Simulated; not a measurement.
Geometry relaxation of Zn₄O₅ (part 2 of 5)

Zn₄O₅ (slab, 27 atoms in the cell); DFT PBE+D3(BJ), scalar-relativistic, plane waves, PAW, no spin polarisation; cutoff 420 eV, 3×3×1 k-mesh, Gaussian smearing of 0.05 eV. The structure derives from an entry of the Crystallography Open Database. The input holds or restrains some coordinates. It belongs to a series of runs on one base structure; here: 1 O3 a cell, flat, over a bridge O-Zn site.

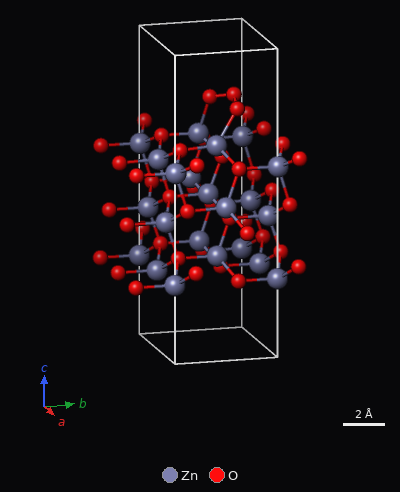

Figure 1. The geometry at step 14 of the log (ball-and-stick view of the cell of the calculation, with the vacuum cut short, seen slightly off an axis; bonded neighbours outside the cell are drawn too).

Log, continued:
```
relax step   6: F+E_penalty+E_count = -48335.96691586 eV  Δ(F+E_penalty+E_count) = -1.030e-1 eV  max|allowed force component| = 4.439e-1 eV/Å  Δτ_max = 0.1948 Å  (11 SCF iters, dr2 threshold 8.98e-5 eV, accepted)
SCF 7 converged in 12 iterations: F = -48336.070793 eV  dr2 = 3.54e-5
relax step   7: F+E_penalty+E_count = -48336.07079279 eV  Δ(F+E_penalty+E_count) = -1.039e-1 eV  max|allowed force component| = 2.717e-1 eV/Å  Δτ_max = 0.1951 Å  (12 SCF iters, dr2 threshold 1.00e-4 eV, accepted)
SCF 8 converged in 13 iterations: F = -48336.128439 eV  dr2 = 8.07e-6
relax step   8: F+E_penalty+E_count = -48336.12843936 eV  Δ(F+E_penalty+E_count) = -5.765e-2 eV  max|allowed force component| = 3.436e-1 eV/Å  Δτ_max = 0.1951 Å  (13 SCF iters, dr2 threshold 2.76e-5 eV, accepted)
SCF 9 converged in 13 iterations: F = -48336.175664 eV  dr2 = 4.12e-5
relax step   9: F+E_penalty+E_count = -48336.17566376 eV  Δ(F+E_penalty+E_count) = -4.722e-2 eV  max|allowed force component| = 1.708e-1 eV/Å  Δτ_max = 0.2000 Å  (13 SCF iters, dr2 threshold 4.42e-5 eV, accepted)
SCF 10 converged in 18 iterations: F = -48336.209427 eV  dr2 = 6.89e-7
relax step  10: F+E_penalty+E_count = -48336.20942711 eV  Δ(F+E_penalty+E_count) = -3.376e-2 eV  max|allowed force component| = 1.003e-1 eV/Å  Δτ_max = 0.1932 Å  (18 SCF iters, dr2 threshold 7.21e-6 eV, accepted)
SCF 11 converged in 15 iterations: F = -48336.221937 eV  dr2 = 8.01e-7
relax step  11: F+E_penalty+E_count = -48336.22193686 eV  Δ(F+E_penalty+E_count) = -1.251e-2 eV  max|allowed force component| = 2.858e-1 eV/Å  Δτ_max = 0.1940 Å  (15 SCF iters, dr2 threshold 2.49e-6 eV, accepted)
SCF 12 converged in 14 iterations: F = -48336.236856 eV  dr2 = 1.65e-5
relax step  12: F+E_penalty+E_count = -48336.23685566 eV  Δ(F+E_penalty+E_count) = -1.492e-2 eV  max|allowed force component| = 1.091e-1 eV/Å  Δτ_max = 0.2000 Å  (14 SCF iters, dr2 threshold 2.82e-5 eV, accepted)
SCF 13 converged in 16 iterations: F = -48336.250710 eV  dr2 = 1.61e-6
relax step  13: F+E_penalty+E_count = -48336.25070981 eV  Δ(F+E_penalty+E_count) = -1.385e-2 eV  max|allowed force component| = 1.738e-1 eV/Å  Δτ_max = 0.2000 Å  (16 SCF iters, dr2 threshold 1.74e-6 eV, accepted)
SCF 14 converged in 15 iterations: F = -48336.229929 eV  dr2 = 2.37e-6
relax step  14: F+E_penalty+E_count = -48336.22992875 eV  Δ(F+E_penalty+E_count) = +2.078e-2 eV  max|allowed force component| = 1.019e0 eV/Å  Δτ_max = 0.1955 Å  (15 SCF iters, dr2 threshold 4.40e-6 eV, rejected (line search))
SCF 15 converged in 20 iterations: F = -48336.260005 eV  dr2 = 4.45e-8
relax step  15: F+E_penalty+E_count = -48336.26000520 eV  Δ(F+E_penalty+E_count) = -9.295e-3 eV  max|allowed force component| = 8.923e-2 eV/Å  Δτ_max = 0.0978 Å  (20 SCF iters, accepted)
SCF 16 converged in 15 iterations: F = -48336.267301 eV  dr2 = 1.06e-6
relax step  16: F+E_penalty+E_count = -48336.26730055 eV  Δ(F+E_penalty+E_count) = -7.295e-3 eV  max|allowed force component| = 1.710e-1 eV/Å  Δτ_max = 0.0980 Å  (15 SCF iters, dr2 threshold 2.10e-6 eV, accepted)
SCF 17 converged in 15 iterations: F = -48336.272517 eV  dr2 = 3.92e-6
relax step  17: F+E_penalty+E_count = -48336.27251653 eV  Δ(F+E_penalty+E_count) = -5.216e-3 eV  max|allowed force component| = 1.206e-1 eV/Å  Δτ_max = 0.1500 Å  (15 SCF iters, dr2 threshold 7.71e-6 eV, accepted)
SCF 18 converged in 14 iterations: F = -48336.267575 eV  dr2 = 3.77e-6
relax step  18: F+E_penalty+E_count = -48336.26757489 eV  Δ(F+E_penalty+E_count) = +4.942e-3 eV  max|allowed force component| = 2.895e-1 eV/Å  Δτ_max = 0.2000 Å  (14 SCF iters, dr2 threshold 7.23e-6 eV, rejected (line search))
SCF 19 converged in 20 iterations: F = -48336.277134 eV  dr2 = 9.20e-8
relax step  19: F+E_penalty+E_count = -48336.27713378 eV  Δ(F+E_penalty+E_count) = -4.617e-3 eV  max|allowed force component| = 9.767e-2 eV/Å  Δτ_max = 0.0954 Å  (20 SCF iters, accepted)
SCF 20 converged in 13 iterations: F = -48336.278052 eV  dr2 = 2.64e-6
relax step  20: F+E_penalty+E_count = -48336.27805181 eV  Δ(F+E_penalty+E_count) = -9.180e-4 eV  max|allowed force component| = 4.757e-2 eV/Å  Δτ_max = 0.0637 Å  (13 SCF iters, dr2 threshold 4.74e-6 eV, accepted)
SCF iter   1: F=—  HF=-48336.278366 eV  |F-HF|=—  |Δ(HF+E_count)|=         —  Δρ=8.01e-4  dr2=2.00e-3  ethr=1.06e-5  p=-0.215 e·Å  D=-4.62e-2 V/Å  ΔV_dip=1.14 eV  dr2_dipole=2.01e-4  V_vac-E_F(+/−)=6.27/5.14 eV  ⟨swp⟩=2.0  Hψ=1486  notcnv=0  defer=103
efield: sawtooth ramp at fractional position 0.9862 (handed on by an earlier solve), width 0.0400; the density the first Hamiltonian is built on has a dipole p = -0.215 e·Å; the dipole correction subtracts the counter field D = -4.62e-2 V/Å, which shifts the + side's vacuum level by +1.14 eV against the − side's; the planar-averaged density in the ramp window peaks in size at 2.5e-6 e/Å³
preconditioner: auto → LDOS  [insulator: Δε(μ)=0.103 eV  Ē_g=11.802 eV  σ=0.050 eV  W_gap=0.75  n_scr=146 (ndim 8)  ℏωp=19.6 eV  f_vac=0.594  D(μ)=9.94/eV (n_scr^D=42)  ε∞_Penn≈3.8  β→1.0]
SCF iter   2: F=—  HF=-48336.277980 eV  |F-HF|=—  |Δ(HF+E_count)|=   3.86e-4  Δρ=1.82e-4  dr2=1.49e-4  ethr=8.55e-7  p=-0.214 e·Å  D=-4.60e-2 V/Å  ΔV_dip=1.13 eV  dr2_dipole=4.21e-6  V_vac-E_F(+/−)=6.27/5.14 eV  ⟨swp⟩=2.0  Hψ=1377  notcnv=0  defer=104
SCF iter   3: F=—  HF=-48336.278188 eV  |F-HF|=—  |Δ(HF+E_count)|=   2.09e-4  Δρ=9.33e-5  dr2=8.13e-5  ethr=6.36e-8  p=-0.214 e·Å  D=-4.60e-2 V/Å  ΔV_dip=1.13 eV  dr2_dipole=2.61e-6  V_vac-E_F(+/−)=6.27/5.14 eV  ⟨swp⟩=2.0  Hψ=1203  notcnv=0  defer=104
SCF iter   4: F=—  HF=-48336.278340 eV  |F-HF|=—  |Δ(HF+E_count)|=   1.52e-4  Δρ=6.47e-5  dr2=3.80e-5  ethr=3.47e-8  p=-0.214 e·Å  D=-4.60e-2 V/Å  ΔV_dip=1.13 eV  dr2_dipole=1.50e-6  V_vac-E_F(+/−)=6.27/5.14 eV  ⟨swp⟩=2.0  Hψ=1081  notcnv=0  defer=104
SCF iter   5: F=—  HF=-48336.278349 eV  |F-HF|=—  |Δ(HF+E_count)|=   8.35e-6  Δρ=5.16e-5  dr2=2.40e-5  ethr=1.62e-8  p=-0.214 e·Å  D=-4.60e-2 V/Å  ΔV_dip=1.13 eV  dr2_dipole=7.76e-7  V_vac-E_F(+/−)=6.27/5.14 eV  ⟨swp⟩=2.2  Hψ=1093  notcnv=0  defer=104
SCF iter   6: F=—  HF=-48336.278360 eV  |F-HF|=—  |Δ(HF+E_count)|=   1.13e-5  Δρ=4.09e-5  dr2=1.38e-5  ethr=1.02e-8  p=-0.214 e·Å  D=-4.60e-2 V/Å  ΔV_dip=1.13 eV  dr2_dipole=3.59e-9  V_vac-E_F(+/−)=6.27/5.14 eV  ⟨swp⟩=2.2  Hψ=1054  notcnv=0  defer=104
SCF iter   7: F=—  HF=-48336.278366 eV  |F-HF|=—  |Δ(HF+E_count)|=   5.63e-6  Δρ=3.02e-5  dr2=7.41e-6  ethr=5.88e-9  p=-0.214 e·Å  D=-4.60e-2 V/Å  ΔV_dip=1.13 eV  dr2_dipole=8.11e-8  V_vac-E_F(+/−)=6.27/5.14 eV  ⟨swp⟩=1.4  Hψ=633  notcnv=0  defer=104
SCF iter   8: F=—  HF=-48336.278375 eV  |F-HF|=—  |Δ(HF+E_count)|=   9.19e-6  Δρ=2.00e-5  dr2=3.21e-6  ethr=3.16e-9  p=-0.214 e·Å  D=-4.60e-2 V/Å  ΔV_dip=1.13 eV  dr2_dipole=2.40e-8  V_vac-E_F(+/−)=6.27/5.14 eV  ⟨swp⟩=1.2  Hψ=617  notcnv=0  defer=104
SCF iter   9: F=—  HF=-48336.278380 eV  |F-HF|=—  |Δ(HF+E_count)|=   5.31e-6  Δρ=1.19e-5  dr2=1.08e-6  ethr=1.37e-9  p=-0.214 e·Å  D=-4.60e-2 V/Å  ΔV_dip=1.13 eV  dr2_dipole=2.20e-8  V_vac-E_F(+/−)=6.27/5.14 eV  ⟨swp⟩=2.0  Hψ=1041  notcnv=0  defer=104
SCF iter  10: F=—  HF=-48336.278382 eV  |F-HF|=—  |Δ(HF+E_count)|=   1.43e-6  Δρ=7.67e-6  dr2=4.12e-7  ethr=4.62e-10  p=-0.214 e·Å  D=-4.60e-2 V/Å  ΔV_dip=1.13 eV  dr2_dipole=7.89e-9  V_vac-E_F(+/−)=6.27/5.14 eV  ⟨swp⟩=2.0  Hψ=1041  notcnv=0  defer=104
SCF iter  11: F=—  HF=-48336.278382 eV  |F-HF|=—  |Δ(HF+E_count)|=   4.79e-7  Δρ=5.91e-6  dr2=2.28e-7  ethr=1.76e-10  p=-0.214 e·Å  D=-4.60e-2 V/Å  ΔV_dip=1.13 eV  dr2_dipole=5.31e-10  V_vac-E_F(+/−)=6.27/5.14 eV  ⟨swp⟩=2.4  Hψ=1144  notcnv=0  defer=104
SCF iter  12: F=—  HF=-48336.278382 eV  |F-HF|=—  |Δ(HF+E_count)|=   3.85e-7  Δρ=5.01e-6  dr2=1.58e-7  ethr=9.76e-11  p=-0.214 e·Å  D=-4.60e-2 V/Å  ΔV_dip=1.13 eV  dr2_dipole=3.71e-11  V_vac-E_F(+/−)=6.27/5.14 eV  ⟨swp⟩=1.4  Hψ=640  notcnv=0  defer=104
SCF iter  13: F=—  HF=-48336.278383 eV  |F-HF|=—  |Δ(HF+E_count)|=   3.25e-7  Δρ=4.23e-6  dr2=1.21e-7  ethr=6.74e-11  p=-0.214 e·Å  D=-4.60e-2 V/Å  ΔV_dip=1.13 eV  dr2_dipole=2.82e-10  V_vac-E_F(+/−)=6.27/5.14 eV  ⟨swp⟩=1.2  Hψ=617  notcnv=0  defer=104
SCF iter  14: F=-48336.278384 eV  HF=-48336.278383 eV  |F-HF|=8.88e-7  |Δ(HF+E_count)|=   3.12e-7  Δρ=3.38e-6  dr2=8.20e-8  ethr=4.27e-11  p=-0.214 e·Å  D=-4.60e-2 V/Å  ΔV_dip=1.13 eV  dr2_dipole=1.13e-11  V_vac-E_F(+/−)=6.27/5.14 eV  ⟨swp⟩=14.6  Hψ=5631  notcnv=0
SCF 21 converged in 14 iterations: F = -48336.278384 eV  dr2 = 8.20e-8
relax step  21: F+E_penalty+E_count = -48336.27838389 eV  Δ(F+E_penalty+E_count) = -3.321e-4 eV  max|allowed force component| = 3.235e-2 eV/Å  Δτ_max = 0.0142 Å  (14 SCF iters, accepted)
WARN: The output density's exchange-correlation potential varies sharply where the density is thin. Do not read a vacuum level from v_tot or v_xc, or from such a field of the output density. On a cell that repeats whose density bears no net charge and no dipole along the vacuum's axis use v_es (v_loc + v_h of the components); under efield.dipole_correction with no amplitude use v_es + v_field, which holds any external_charges[].barrier, or the levels of the report's work_function block, which leave it out; under a non-zero efield.amplitude the vacuum is tilted and has no level; on a cell that repeats and bears such a dipole with no correction it is tilted too, and efield.dipole_correction with no amplitude gives each side of its ramp a level where efield: is served; in a cell that repeats whose density bears a net charge (total_charge, or a fill off its count) it is curved and has none; of a slab under crystal.periodic whose density bears no net charge use v_es, which has a level on each side, short of where the two are joined; of another it falls or rises all the way out and has none; of a slab beside external_charges read slab_vacuum_level instead, which it has where they leave it neutral. The grid or the basis barely resolves most such structure, and the values can differ between equally converged runs; as a rule a tighter scf.convergence.dr2_threshold does not remove it. Where the density itself ripples (under the LDA too) a higher basis.ecutwfc lessens it. The files hold the spikes' plane waves up to the density's cutoff. Files: v_tot_of_output_density and the like, and their columns of v_z.tsv (output.write_potential); v_xc_of_output_density and the like, and their columns of v_comp_z.tsv (output.write_potential_components). Measured: with its Gaussian average of σ = 0.25 Å subtracted twice, the exchange-correlation potential is over 0.1 eV at 568 of the grid points where the equally averaged density (valence and model cores) is under 1e-3 e/Å³, and 0.707 eV at the most among them, at an averaged density of 9.7e-4 e/Å³. The input density's (outcome.potential() and, of a run that writes arrays, v_tot and v_xc) is over 0.1 eV, so measured, at 5743 points of its own thin density, 0.704 eV at the most. See output.write_potential in the manual, Limitations
SCF converged after 14 iterations
Free energy (F): -48336.278384 eV
Harris-Foulkes:  -48336.278383 eV  (|F-HF|=8.88e-7)
Internal energy: -48336.265810 eV  (E = F + TS)
E sigma→0 (E₀):  -48336.272097 eV
Entropy (-TS):   -0.012573 eV (-0.466 meV/atom)
Fermi energy:    -1.033396 eV
Dipole field:    D = -0.045973 V/Å  (p = -0.213650 e·Å, saw-weighted, corrected)
Work function:   Φ+ = 6.2724 eV   Φ− = 5.1426 eV
Levels:          The Fermi level and band energies are counted from a zero that moves with the ramp; work functions are not
--- Per-component energies (eV) ---
  E_band       = -1597.828269
  E_kinetic    = 4172.297484
  E_local      = -260507.582352  (includes V_loc(G=0)·N_el)
  E_nonlocal   = 8146.648913
  E_hartree    = 126986.238448
  E_xc         = -2732.054532
  E_vxc        = -2008.875875  (∫ρ·V_xc dr)
  E_paw        = -24344.141875  (= ΣΔE_a)
  E_vpaw       = -5364.502847  (= ΣTr[D̂ρ^β])
  E_aug_tail   = 0.031715  (compensation charges beyond the density's cutoff)
  E_efield     = 0.004911  (sawtooth field / dipole correction)
  E_vefield    = -8.318485  (∫n·V_field dr)
  E_ewald      = 99946.585472
  E_disp       = -4.293995  (pairwise vdW)
  E_smearing   = -0.012573  (= −TS)
  E_closure    = -0.000000  (closes the sum)
  Σ components = -48336.278384   (vs F -48336.278384, Δ=0.00e0)
--- Forces (eV/Å), atoms counted from 1 ---
  atom   1  Zn    -0.00213656    -1.28664007     1.16955461
  atom   2  Zn     0.00135980    -1.28733538     1.17232572
  atom   3  O      0.00174605     0.69806422     0.10366035
  atom   4  O     -0.00029919     0.70029951     0.09616363
  atom   5  Zn     0.01872604     0.65058974    -0.66318978
  atom   6  Zn    -0.01912127     0.64958266    -0.65588051
  atom   7  O      0.00268582     0.06894839    -1.11447483
  atom   8  O     -0.00160006     0.07014338    -1.12081197
  atom   9  Zn     0.07945211    -0.17316240     0.27486901
  atom  10  Zn    -0.08590663    -0.18783440     0.28096508
  atom  11  O      0.15877102     0.05888877     0.21029031
  atom  12  O     -0.15278857     0.03911264     0.24354230
  atom  13  Zn    -0.00226417    -0.00015102    -0.00053703
  atom  14  Zn     0.00128635    -0.00012629    -0.00040085
  atom  15  O     -0.00321251    -0.00027431    -0.00083995
  atom  16  O      0.00314391    -0.00011298     0.00069758
  atom  17  Zn     0.00197167     0.00421624    -0.00285120
  atom  18  Zn    -0.00113568    -0.00004864     0.00073743
  atom  19  O      0.00100353    -0.00474336     0.00121189
  atom  20  O      0.00312488    -0.00218568     0.00205120
  atom  21  Zn    -0.00349475    -0.00770891    -0.00662015
  atom  22  Zn     0.00203742     0.00012907    -0.00333236
  atom  23  O      0.00302723     0.00805929     0.00525790
  atom  24  O     -0.00593796    -0.00139796     0.00228817
  atom  25  O      0.01584486     0.02129748     0.00899000
  atom  26  O     -0.03234809    -0.01408421     0.01075930
  atom  27  O      0.01603925    -0.00314687    -0.01422473
  max |Σ_I F_I| component: 3.79e-4 eV/Å
--- Band table (eV; the first three rows and the last of 5) ---
  k-point 0: bands = ["-27.6549", "-21.4253", "-19.1327", "-18.8347", "-18.8091", "-18.5305", "-18.4525", "-18.3078", "-18.2937", "-18.1781", "-17.7682", "-17.5748", "-17.3860", "-17.2123", "-14.8164", "-9.8120", "-8.7277", "-8.6028", "-7.4168", "-7.2471", "-7.2183", "-7.0790", "-6.9654", "-6.9595", "-6.9064", "-6.8759", "-6.8470", "-6.8184", "-6.7808", "-6.7617", "-6.7306", "-6.7108", "-6.6712", "-6.6603", "-6.6487", "-6.5910", "-6.5276", "-6.4782", "-6.4536", "-6.4370", "-6.3828", "-6.3452", "-6.3260", "-6.3078", "-6.2796", "-6.2718", "-6.2139", "-6.1937", "-6.1897", "-6.0606", "-6.0319", "-5.9884", "-5.9377", "-5.9258", "-5.8854", "-5.8416", "-5.8122", "-5.8045", "-5.7783", "-5.7115", "-5.6918", "-5.6811", "-5.6778", "-5.6539", "-5.6370", "-5.6216", "-5.5633", "-5.5195", "-5.4980", "-5.4946", "-5.3116", "-5.3067", "-5.2937", "-5.2561", "-5.2358", "-5.2229", "-5.2054", "-5.1757", "-5.1628", "-5.1274", "-4.9785", "-4.9592", "-4.8841", "-4.7915", "-4.6881", "-4.3215", "-4.2651", "-4.2286", "-4.0680", "-4.0056", "-3.9279", "-3.8931", "-3.7093", "-3.5825", "-3.4581", "-3.1831", "-3.0948", "-3.0611", "-2.9856", "-2.9101", "-2.6372", "-2.5229", "-2.4872", "-2.4369", "-2.1564", "-2.1336", "-2.0067", "-1.9664", "-1.6762", "-1.6551", "-1.6077", "-1.5760", "-1.4767", "-1.4196", "-1.1386", "-1.1058", "-1.0000", "-0.9321", "-0.0389", "1.3228", "2.4706", "2.8405", "3.9168", "4.1302", "4.5201", "4.6132", "4.7692", "4.8889", "5.0162", "5.0771", "5.4128", "5.5271", "5.8166", "6.2024", "6.2685", "6.4746", "6.4910", "6.6328", "6.7259", "6.7739", "6.8994", "7.0346", "7.1435", "7.2797"]
  k-point 1: bands = ["-27.6545", "-21.4256", "-19.0551", "-18.7860", "-18.7528", "-18.4989", "-18.4231", "-18.4015", "-18.3153", "-18.2135", "-17.8125", "-17.5737", "-17.4093", "-17.2031", "-14.8230", "-9.8144", "-8.7500", "-8.5981", "-7.4773", "-7.2451", "-7.2414", "-7.2144", "-7.1843", "-7.1070", "-7.0420", "-7.0209", "-6.9712", "-6.9058", "-6.8523", "-6.8124", "-6.8029", "-6.7828", "-6.7398", "-6.7331", "-6.6543", "-6.6352", "-6.6153", "-6.5828", "-6.5404", "-6.4962", "-6.4892", "-6.4499", "-6.4313", "-6.3930", "-6.3608", "-6.3539", "-6.3226", "-6.2831", "-6.2326", "-6.1923", "-6.1152", "-6.1013", "-6.0353", "-6.0088", "-5.9791", "-5.9562", "-5.9221", "-5.8646", "-5.8311", "-5.7971", "-5.7022", "-5.6625", "-5.6410", "-5.6369", "-5.5645", "-5.5416", "-5.5056", "-5.4813", "-5.4436", "-5.4169", "-5.3685", "-5.3386", "-5.3052", "-5.2946", "-5.2806", "-5.2390", "-5.2105", "-5.1514", "-4.8938", "-4.8903", "-4.8153", "-4.8031", "-4.7331", "-4.5258", "-4.5172", "-4.4333", "-4.1537", "-4.0651", "-3.7202", "-3.5272", "-3.4294", "-3.3144", "-3.1165", "-3.0620", "-3.0206", "-2.9846", "-2.8793", "-2.8396", "-2.7298", "-2.6618", "-2.6153", "-2.4657", "-2.4196", "-2.3956", "-2.3220", "-2.2803", "-2.1821", "-2.0459", "-1.9733", "-1.8877", "-1.7957", "-1.6692", "-1.5771", "-1.3847", "-1.2774", "-1.2651", "-1.1405", "-0.9770", "0.9590", "2.1732", "2.7191", "3.2354", "3.7054", "3.9967", "4.3087", "4.4303", "4.5019", "4.8728", "4.9992", "5.0668", "5.1739", "5.3183", "5.5060", "5.5790", "5.9180", "6.0599", "6.1699", "6.3855", "6.5378", "6.9544", "6.9984", "7.1562", "7.3620", "7.4641"]
```

Timing: a run of the PBE+D3(BJ) relaxation behind this (27 atoms in its input) took 5.2 min of wall time on 8 threads of Intel Xeon Platinum 8259CL (Skylake/Cascade Lake), with a peak memory of 2.8 GiB. The command was `dft run input.yaml --threads 8 --pin off --max-ram 20480MiB --backend cpu --events-out ev --progress --plain --runs-dir out`. The host was shared with other jobs. The program was a development build.
